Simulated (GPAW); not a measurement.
Consider K2S (Cmcm).

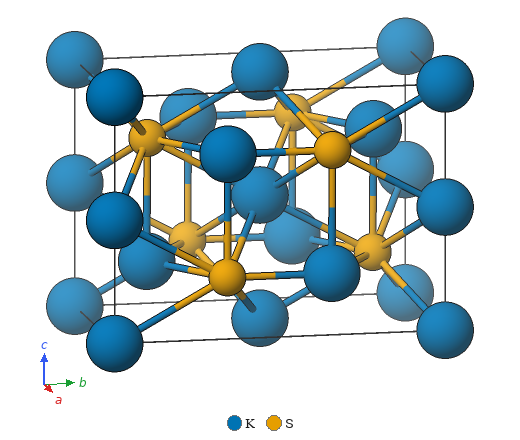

The structure (potassium blue, sulfur orange). Some periodic images of atoms are drawn too.

```xyz
6
Lattice="2.5470 -4.3858 0.0000 2.5470 4.3858 0.0000 0.0000 0.0000 6.5294" Properties=species:S:1:pos:R:3 pbc="T T T"
K     0.0000    0.0000    3.2647
K     0.0000    0.0000    0.0000
K     2.5470   -1.3771    4.8971
K     2.5470    1.3771    1.6323
S     2.5470    1.3947    4.8971
S     2.5470   -1.3947    1.6323
```

Absorber: atom 3, with 1 S at 2.77 Å, 2 S at 3.02 Å and 2 S at 3.26 Å (distorted trigonal bipyramidal, site symmetry m2m). Method: GPAW, RPBE, full core hole (charged cell), 18-atom cell with 8.3 Å between holes, 3×3×3 k points, dipole transitions, Gaussian full width 0.9 eV up to 4 eV, rising linearly to 3.5 eV at 25 eV.

Question: Predict the near-edge structure at the K K edge.

Main maxima up to 27 eV above the zero (height): 0.7 eV (0.78), 2.3 eV (1.51), 4.9 eV (1.09), 9.4 eV (1.19), 14.3 eV (1.25) and 21.6 eV (1.04). A K edge sees empty p states on the absorber. The total-energy difference plus the lowest empty eigenvalue puts the zero at 3624.56 eV. One term is added: -19.86 eV, since the hole is spin-paired here and a spin-polarised one costs that much less in the free atom (computed apart). The photon energy is then 3604.70 eV. The tabulated edge of the element is 3608.4 eV. The functional and the charged cell's background leave an error of a few eV in such absolute values.

The K K spectrum (energy from the lowest empty level; intensity scaled to a mean of 1 over the first 20 eV; polarised curves are means over the symmetry-equivalent atoms):

```csv
E (eV),isotropic,ε ∥ x,ε ∥ y,ε ∥ z
-2.0,0.00,0.00,0.00,0.00
-0.5,0.01,0.01,0.02,0.00
1.0,0.68,1.04,0.93,0.08
2.5,1.46,1.34,0.82,2.22
4.0,1.02,1.03,0.84,1.19
5.5,0.90,0.90,0.93,0.87
7.0,0.70,0.54,0.56,1.00
8.5,1.04,0.85,1.08,1.18
10.0,1.10,1.12,1.40,0.78
11.5,1.00,1.02,1.19,0.80
13.0,1.09,1.23,1.10,0.95
14.5,1.25,1.51,1.24,1.00
16.0,1.08,1.06,0.91,1.28
17.5,0.95,0.72,0.68,1.44
19.0,0.93,0.91,0.91,0.97
20.5,1.01,1.09,1.13,0.82
22.0,1.04,1.09,1.20,0.83
23.5,0.96,0.97,1.13,0.80
25.0,0.89,0.84,1.02,0.81
26.5,0.90,0.81,0.98,0.90
28.0,0.92,0.84,0.95,0.99
```

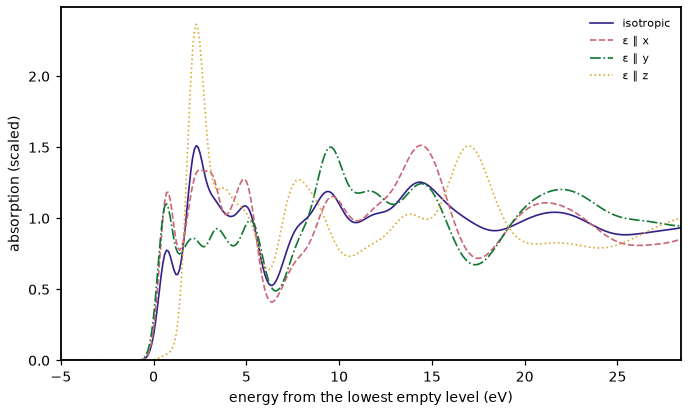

The K K edge.

The crystal has 2 inequivalent K sites and not all are shown here, while a measurement adds them all. The mesh is coarse (0.30 Å⁻¹ between points), so small maxima may be mesh ripples. Lifetime broadening is put in by hand, and intensities beyond about 20 eV depend on it and on the partial waves. The structure is a published determination, not relaxed.

What the underlying runs cost (GPAW, RPBE, K2S, cutoff 430 eV), all on 4 MPI ranks of Arm Neoverse V2, shared host:

| run | atoms | k-mesh | spectrum's k-mesh | empty bands | core hole | wall time |
| --- | --- | --- | --- | --- | --- | --- |
| SCF | 6 | 6×6×4 | – | – | – | 19 s |
| core-level spectrum | 18 | 3×3×3 | 3×3×3 | 262 | FCH | 11 min |

[Banner, clock and machine lines of the logs are left out without a mark of their own.]

[Logs are printed without paths, hosts, clocks, repeated set-up lines and the standing remarks that a program may print on its own settings, such as how far it seeks lower states.]

[Hosts, paths, dates, database ids (printed as entryN), source tags and the programs' standing remarks are cut or masked in the printed files.]

[Lists of maxima count a maximum above −3 eV only where it reaches 4 % of the highest in the window and stands out from its surroundings by 2 % of it (1.5 % where it reaches 55 %); shoulders and weaker maxima are passed over, and of the rest the first, up to two pre-edge ones and the few strongest are named.]
